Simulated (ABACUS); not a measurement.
# Band-structure run, with input and output: Ta

The run: band-structure run of Ta (Im-3m, 1 atom in the cell). Method and program: Kohn-Sham DFT of a periodic cell, PBEsol, PseudoDojo NC SR 0.4.1 PBEsol standard, no spin polarisation (ABACUS 3.10.1).

The structure derives from an entry of the Crystallography Open Database. It belongs to a series of runs on one base structure; here: bands on the converged density.

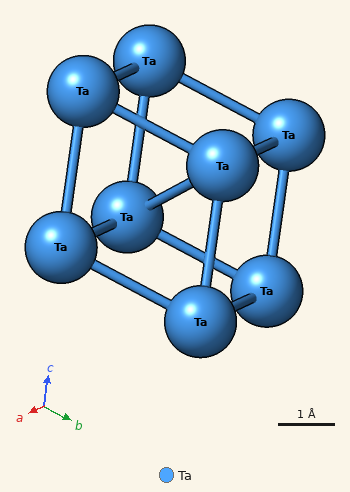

The structure (ball-and-stick view of the cell of the calculation, seen slightly off an axis). Near neighbours in the crystal (not all of them lie inside the picture): Ta has 8 Ta at 2.86 Å.

### The input
```
INPUT_PARAMETERS
suffix              Ta
calculation         nscf
basis_type          pw
pseudo_dir          ./
symmetry            -1
dft_functional      pbesol
ecutwfc             58.0
pseudo_rcut         10
nspin               1
nbands              17
ks_solver           dav
smearing_method     fd
smearing_sigma      0.00367493
scf_thr             1e-08
scf_nmax            100
mixing_type         broyden
mixing_beta         0.7
init_chg            file
pw_diag_thr         1e-07
out_band            1
kpar                4
```

### File STRU
```
ATOMIC_SPECIES
Ta 180.9479 Ta.upf

LATTICE_CONSTANT
1.8897261246

LATTICE_VECTORS
-1.6512800000 1.6512800000 1.6512800000
1.6512800000 -1.6512800000 1.6512800000
1.6512800000 1.6512800000 -1.6512800000

ATOMIC_POSITIONS
Direct

Ta
0.0
1
0.0000000000 0.0000000000 0.0000000000 1 1 1
```

### File KPT
```
K_POINTS
8
Line
0.00000000 0.00000000 0.00000000 10 // G
0.50000000 -0.50000000 0.50000000 10 // H
0.00000000 0.00000000 0.50000000 10 // N
0.00000000 0.00000000 0.00000000 10 // G
0.25000000 0.25000000 0.25000000 10 // P
0.50000000 -0.50000000 0.50000000 1 // H
0.25000000 0.25000000 0.25000000 10 // P
0.00000000 0.00000000 0.50000000 1 // N
```

Machine: 4 threads of Intel Xeon (Sapphire Rapids), 16 GiB of memory available, shared host.

Launched with:
```bash
OMP_NUM_THREADS=1 mpirun -np 4 abacus > log
```

### Output
```
ABACUS v3.10.1

               Atomic-orbital Based Ab-initio Computation at UStc

 ------------------------------------------------------------------------------------

 READING GENERAL INFORMATION
                           global_out_dir = OUT.Ta/
                           global_in_card = INPUT
                               pseudo_dir = ./
                              orbital_dir =
                                    DSIZE = 4
                                    GSIZE = 1

 READING UNITCELL INFORMATION
                                    ntype = 1
                  lattice constant (Bohr) = 1.88973
              lattice constant (Angstrom) = 1

 READING ATOM TYPE 1
                               atom label = Ta
                      L=0, number of zeta = 1
                      L=1, number of zeta = 1
                      L=2, number of zeta = 1
             number of atom for this type = 1

                        TOTAL ATOM NUMBER = 1
DIRECT COORDINATES
    atom                   x                   y                   z     mag                  vx                  vy                  vz
taud_Ta1            0.0000000000        0.0000000000        0.0000000000  0.0000        0.0000000000        0.0000000000        0.0000000000

                          Volume (Bohr^3) = 121.54
                             Volume (A^3) = 18.0103

 Lattice vectors: (Cartesian coordinate: in unit of a_0)
             -1.65128            +1.65128            +1.65128
             +1.65128            -1.65128            +1.65128
             +1.65128            +1.65128            -1.65128
 Reciprocal vectors: (Cartesian coordinate: in unit of 2 pi/a_0)
                   +0           +0.302795           +0.302795
            +0.302795                  +0           +0.302795
            +0.302795           +0.302795                  +0
 The esolver type has been set to : ksdft_pw

                PAO radial cut off (Bohr) = 10

 Read in pseudopotential file is Ta.upf
                     pseudopotential type = NC
          exchange-correlation functional = PBESOL
                 nonlocal core correction = 1
                        valence electrons = 13
                                     lmax = 3
                           number of zeta = 4
                     number of projectors = 8
                           L of projector = 0
                           L of projector = 0
                           L of projector = 1
                           L of projector = 1
                           L of projector = 2
                           L of projector = 2
                           L of projector = 3
                           L of projector = 3
     initial pseudo atomic orbital number = 10

 SETUP THE ELECTRONS NUMBER
            electron number of element Ta = 13
      total electron number of element Ta = 13
            AUTOSET number of electrons:  = 13
                           occupied bands = 7
                                   NBANDS = 17
                                   NLOCAL = 9

%%%%%%%%%%%%%%%%%%%%%%%%%%%%%%%%%%%%%%%%%%%%%%%%%%%%%%%%%%%%%%%%%%%%%%%%%%%%%%%%%%%%%%%%%%%%%%%%%%%%%%%%%%
 Warning: the number of valence electrons in pseudopotential > 5 for Ta: [Xe] 4f14 5d3 6s2
 Pseudopotentials with additional electrons can yield (more) accurate outcomes, but may be less efficient.
 If you're confident that your chosen pseudopotential is appropriate, you can safely ignore this warning.
%%%%%%%%%%%%%%%%%%%%%%%%%%%%%%%%%%%%%%%%%%%%%%%%%%%%%%%%%%%%%%%%%%%%%%%%%%%%%%%%%%%%%%%%%%%%%%%%%%%%%%%%%%

 SETUP THE PLANE WAVE BASIS
 energy cutoff for charge/potential (unit:Ry) = 232
            fft grid for charge/potential = [ 27, 27, 27 ]
                        fft grid division = [ 1, 1, 1 ]
        big fft grid for charge/potential = [ 27, 27, 27 ]
                                     nbxx = 19683
                                     nrxx = 19683

 SETUP PLANE WAVES FOR CHARGE/POTENTIAL
                    number of plane waves = 7155
                         number of sticks = 507

 PARALLEL PW FOR CHARGE/POTENTIAL
     PROC   COLUMNS(POT)             PW
        1            507           7155
 --------------- sum -------------------
        1            507           7155
                            number of |g| = 107
                                  max |g| = 20.9042
                                  min |g| = 0

----------- Double Check Mixing Parameters Begin ------------
mixing_type: broyden
mixing_beta: 0.7
mixing_gg0: 1
mixing_gg0_min: 0.1
mixing_ndim: 8
----------- Double Check Mixing Parameters End ------------

 SETUP K-POINTS
                                    nspin = 1
                                   nkstot = 62
K-POINTS DIRECT COORDINATES
 KPOINTS    DIRECT_X    DIRECT_Y    DIRECT_Z  WEIGHT
       1  0.00000000  0.00000000  0.00000000  1.0000
       2  0.05000000 -0.05000000  0.05000000  1.0000
       3  0.10000000 -0.10000000  0.10000000  1.0000
       4  0.15000000 -0.15000000  0.15000000  1.0000
       5  0.20000000 -0.20000000  0.20000000  1.0000
       6  0.25000000 -0.25000000  0.25000000  1.0000
       7  0.30000000 -0.30000000  0.30000000  1.0000
       8  0.35000000 -0.35000000  0.35000000  1.0000
       9  0.40000000 -0.40000000  0.40000000  1.0000
      10  0.45000000 -0.45000000  0.45000000  1.0000
      11  0.50000000 -0.50000000  0.50000000  1.0000
      12  0.45000000 -0.45000000  0.50000000  1.0000
      13  0.40000000 -0.40000000  0.50000000  1.0000
      14  0.35000000 -0.35000000  0.50000000  1.0000
      15  0.30000000 -0.30000000  0.50000000  1.0000
      16  0.25000000 -0.25000000  0.50000000  1.0000
      17  0.20000000 -0.20000000  0.50000000  1.0000
      18  0.15000000 -0.15000000  0.50000000  1.0000
      19  0.10000000 -0.10000000  0.50000000  1.0000
      20  0.05000000 -0.05000000  0.50000000  1.0000
      21  0.00000000  0.00000000  0.50000000  1.0000
      22  0.00000000  0.00000000  0.45000000  1.0000
      23  0.00000000  0.00000000  0.40000000  1.0000
      24  0.00000000  0.00000000  0.35000000  1.0000
      25  0.00000000  0.00000000  0.30000000  1.0000
      26  0.00000000  0.00000000  0.25000000  1.0000
      27  0.00000000  0.00000000  0.20000000  1.0000
      28  0.00000000  0.00000000  0.15000000  1.0000
      29  0.00000000  0.00000000  0.10000000  1.0000
      30  0.00000000  0.00000000  0.05000000  1.0000
[... 32 further k points ...]

           k-point number in this process = 16
       minimum distributed K point number = 15

[... K-POINTS CARTESIAN COORDINATES: 16 rows ...]

[... K-POINTS DIRECT COORDINATES: 16 rows ...]

 SETUP PLANE WAVES FOR WAVE FUNCTIONS
     energy cutoff for wavefunc (unit:Ry) = 58
              fft grid for wave functions = [ 27, 27, 27 ]
                    number of plane waves = 1289
                         number of sticks = 165

 PARALLEL PW FOR WAVE FUNCTIONS
     PROC   COLUMNS(POT)             PW
        1            165           1289
 --------------- sum -------------------
        1            165           1289

 SETUP NONLOCAL PSEUDOPOTENTIALS IN PLANE WAVE BASIS
 Ta non-local projectors:
 projector 1 L=0
 projector 2 L=0
 projector 3 L=1
 projector 4 L=1
 projector 5 L=2
 projector 6 L=2
 projector 7 L=3
 projector 8 L=3
      TOTAL NUMBER OF NONLOCAL PROJECTORS = 32

 Init Non-Local PseudoPotential table :
 Init Non-Local-Pseudopotential done.

                                     npwx = 939

 Make real space PAO into reciprocal space.
       max mesh points in Pseudopotential = 1001
     dq(describe PAO in reciprocal space) = 0.01
                                    max q = 918

 number of pseudo atomic orbitals for Ta is 4
WARNING: norm of atomic wavefunction # 3 of atomic type Ta is 0.999943, renormalized
WARNING: norm of atomic wavefunction # 4 of atomic type Ta is 0.999877, renormalized

 -------------------------------------------
 NONSELF-CONSISTENT
 -------------------------------------------
                                 init_chg = file
 try to read charge from file
 Read in the charge density: OUT.Ta//Ta-CHARGE-DENSITY.restart

 PW ALGORITHM --------------- ION=   1  ELEC=   1--------------------------------
 k(1/62) Iter steps (avg)=12 threshold=1e-07
 k(2/62) Iter steps (avg)=14 threshold=1e-07
 k(3/62) Iter steps (avg)=12 threshold=1e-07
 k(4/62) Iter steps (avg)=14 threshold=1e-07
 k(5/62) Iter steps (avg)=25 threshold=1e-07
 k(6/62) Iter steps (avg)=26 threshold=1e-07
 k(7/62) Iter steps (avg)=19 threshold=1e-07
 k(8/62) Iter steps (avg)=11 threshold=1e-07
 k(9/62) Iter steps (avg)=15 threshold=1e-07
 k(10/62) Iter steps (avg)=23 threshold=1e-07
 k(11/62) Iter steps (avg)=17 threshold=1e-07
 k(12/62) Iter steps (avg)=27 threshold=1e-07
 k(13/62) Iter steps (avg)=21 threshold=1e-07
 k(14/62) Iter steps (avg)=18 threshold=1e-07
 k(15/62) Iter steps (avg)=16 threshold=1e-07
 k(16/62) Iter steps (avg)=16 threshold=1e-07
[... levels at 16 k points of this process ...]

 Density error is 0.00000000000
                          Error Threshold = 1.00000000000e-07
----------------------------------------------------------
     Energy           Rydberg                 eV
----------------------------------------------------------
 E_KohnSham     -130.2102132805      -1771.6008384098
 E_KS(sigma->0) -130.2094378394      -1771.5902879933
 E_Harris       -130.2102132805      -1771.6008384098
 E_band         -7.9799714909        -108.5730821540
 E_one_elec     -16.9077455078       -230.0416792396
 E_Hartree      14.6533560008        199.3691364331
 E_xc           -29.4064494206       -400.0952700695
 E_Ewald        -98.5478234708       -1340.8119247008
 E_entropy(-TS) -0.0015508821        -0.0211008331
 E_descf        0.0000000000         0.0000000000
 E_exx          0.0000000000         0.0000000000
 E_Fermi        1.3935197112         18.9598083476
----------------------------------------------------------

 charge density convergence is achieved
 final etot is -1771.6008384 eV
 EFERMI = 18.959808348 eV

 STATE ENERGY(eV) AND OCCUPATIONS    NSPIN == 1
 1/16 kpoint (Cartesian) = 0.0000 0.0000 0.0000 (935 pws)
       1       -48.8165      0.0322581
       2       -14.7254      0.0322581
       3       -14.7254      0.0322581
       4       -14.7254      0.0322581
       5        10.3656      0.0322581
       6        19.0097     0.00869272
       7        19.0097     0.00869270
       8        19.0097     0.00869268
       9        22.2813    4.55215e-31
      10        22.2813    4.55215e-31
      11        32.8983        0.00000
      12        32.8983        0.00000
      13        32.8983        0.00000
      14        44.2209        0.00000
      15        44.2209        0.00000
      16        46.3820        0.00000
      17        46.3820        0.00000

 2/16 kpoint (Cartesian) = 0.0000 0.030280 0.0000 (939 pws)
       1       -48.8109      0.0322581
       2       -14.7686      0.0322581
       3       -14.7448      0.0322581
       4       -14.7448      0.0322581
       5        10.5891      0.0322581
       6        18.9774      0.0133193
       7        18.9774      0.0133193
       8        19.1154     0.00137477
       9        21.9024    8.91122e-28
      10        22.4095    3.50602e-32
      11        33.2837        0.00000
      12        33.2837        0.00000
      13        33.3206        0.00000
      14        41.5584        0.00000
      15        44.5142        0.00000
      16        46.1785        0.00000
      17        46.1785        0.00000

 3/16 kpoint (Cartesian) = 0.0000 0.060559 0.0000 (927 pws)
       1       -48.7948      0.0322581
       2       -14.8865      0.0322581
       3       -14.8014      0.0322581
       4       -14.8014      0.0322581
       5        11.2323      0.0322581
       6        18.9221      0.0219434
       7        18.9221      0.0219434
       8        19.4294    2.69008e-06
       9        20.9478    1.74154e-19
      10        22.7598    3.17731e-35
      11        34.3791        0.00000
      12        34.3815        0.00000
      13        34.3815        0.00000
      14        38.1169        0.00000
      15        45.4144        0.00000
      16        45.4241        0.00000
      17        45.4241        0.00000

 4/16 kpoint (Cartesian) = 0.0000 0.090839 0.0000 (907 pws)
       1       -48.7703      0.0322581
       2       -15.0486      0.0322581
       3       -14.8903      0.0322581
       4       -14.8903      0.0322581
       5        12.2152      0.0322581
       6        18.9379      0.0196142
       7        18.9379      0.0196142
       8        19.7365    5.79039e-09
       9        19.9416    9.57773e-11
      10        23.2035    4.44824e-39
      11        35.1693        0.00000
      12        35.6975        0.00000
      13        36.0208        0.00000
      14        36.0208        0.00000
      15        43.9509        0.00000
      16        43.9509        0.00000
      17        46.9613        0.00000

 5/16 kpoint (Cartesian) = 0.0000 0.12112 0.0000 (907 pws)
       1       -48.7403      0.0322581
       2       -15.2180      0.0322581
       3       -15.0035      0.0322581
       4       -15.0035      0.0322581
       5        13.4014      0.0322581
       6        18.4921      0.0322553
       7        19.1200     0.00125936
       8        19.1200     0.00125936
       9        20.6332    9.40409e-17
      10        23.4649    2.38727e-41
      11        33.2298        0.00000
      12        37.0119        0.00000
      13        37.7318        0.00000
      14        37.7318        0.00000
      15        42.2522        0.00000
      16        42.2522        0.00000
      17        49.1610        0.00000

 6/16 kpoint (Cartesian) = 0.0000 0.15140 0.0000 (900 pws)
       1       -48.7084      0.0322581
       2       -15.3633      0.0322581
       3       -15.1303      0.0322581
       4       -15.1303      0.0322581
       5        14.5702      0.0322581
       6        17.3383      0.0322581
       7        19.5373    3.10605e-07
       8        19.5373    3.10605e-07
       9        21.4740    4.68595e-24
      10        23.2970    6.86454e-40
      11        32.7430        0.00000
      12        37.5618        0.00000
      13        37.5618        0.00000
      14        38.2069        0.00000
      15        42.5103        0.00000
      16        42.5103        0.00000
      17        48.0721        0.00000

[... levels at 10 further k points ...]

 --------------------------------------------
 !FINAL_ETOT_IS -1771.600838409805 eV
 --------------------------------------------

 Output bands in file: OUT.Ta/BANDS_1.dat
```

### Results in brief

- outcome: converged
- space group (tolerance 0.01 Å): Im-3m (229)
- electrons treated: 13
- Fermi energy of the self-consistent step: 18.346 eV
- wall time: 1.4 s (CPU time 5.3 s)
- peak memory: 0.36 GiB

### Notes

Spin–orbit coupling is left out, which matters for Ta.
